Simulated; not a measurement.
## Electronic structure of BiS in real space

```
Bi S
1.0
     5.69422    0.00000    0.00000
     0.00000    5.60903    0.00000
    -1.65829    0.00000   10.92523
Bi S
4 4
Cartesian
  0.6819 2.8045 7.1700
  3.5290 0.0000 7.1700
  0.5069 0.0000 3.7552
  3.3540 2.8045 3.7552
  0.5006 0.0000 6.7063
  3.3477 2.8045 6.7063
  0.6883 2.8045 4.2189
  3.5354 0.0000 4.2189
```

Space group C2/m; a structure from a database of computed crystals, not necessarily the ambient phase.

Theory: Kohn-Sham DFT of a periodic cell, PBE, built-in PAW.

Core electrons are frozen (PAW), and the valence fields are smoothed inside the atomic spheres.

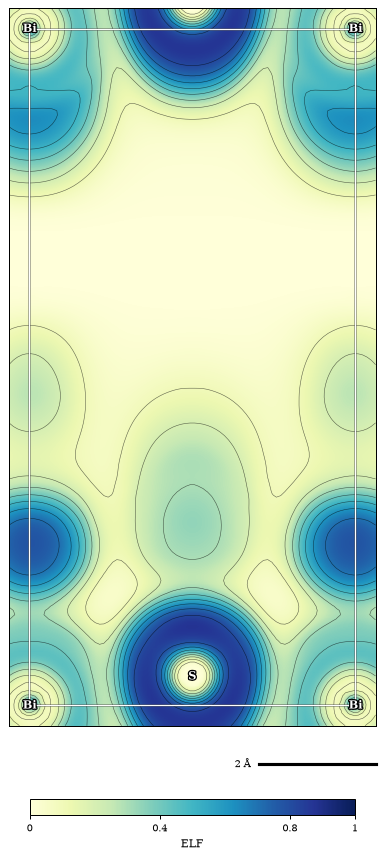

Figure 1. Electron localisation function on the (101̄) plane of the conventional cell.

### Interpret the plot.

Atoms in the plane: Bi and S. Bi–S (2.85 Å): the ELF peaks at about 0.85 in the valence shell of S, 0.8 Å from its nucleus, and drops to about 0.25 between the two atoms. The features right at Bi lie inside the PAW spheres, where the map follows smoothed inner orbitals and isn't to be read closely.

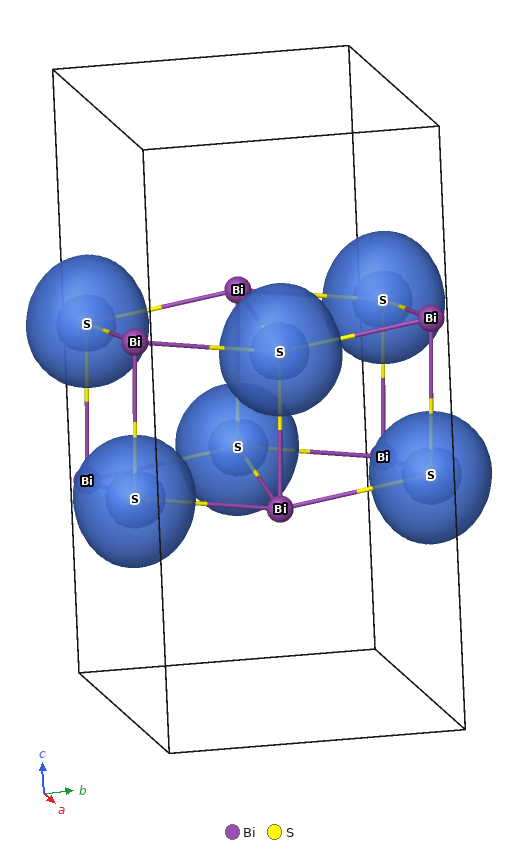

Figure 2. Isosurface of the electron localisation function at 0.7 (blue), seen slightly off an axis. Only the valence region is drawn (cores and ρ < 0.01 e/Å³ removed). Sticks mark near contacts.

### Where are the electrons localised?

The ELF exceeds this value in four regions wrapped around S (the valence shell of each), counted in one cell of 8 atoms. Any copies at cell faces, edges or corners count once. Profiles from the grid: Bi–S (2.71 Å): the ELF peaks at about 0.85 in the valence shell of S, 0.8 Å from its nucleus, and drops to about 0.30 between the two atoms.

### Does the calculation make it a metal, or give it a gap?

It is gapless in this calculation (a metal or semimetal).

Run time: the PBE relaxation behind this (4 atoms in its input) took 3.8 s (wall time) on 2 threads of AMD EPYC 9R45 (Zen 5), with a peak memory of 0.54 GiB. The command was `dft run input.yaml --threads 2 --pin off --max-ram 5632MiB --backend cpu --events-out ev --progress --plain --runs-dir out`. The host was shared, so the time is rough. The program was a development build.
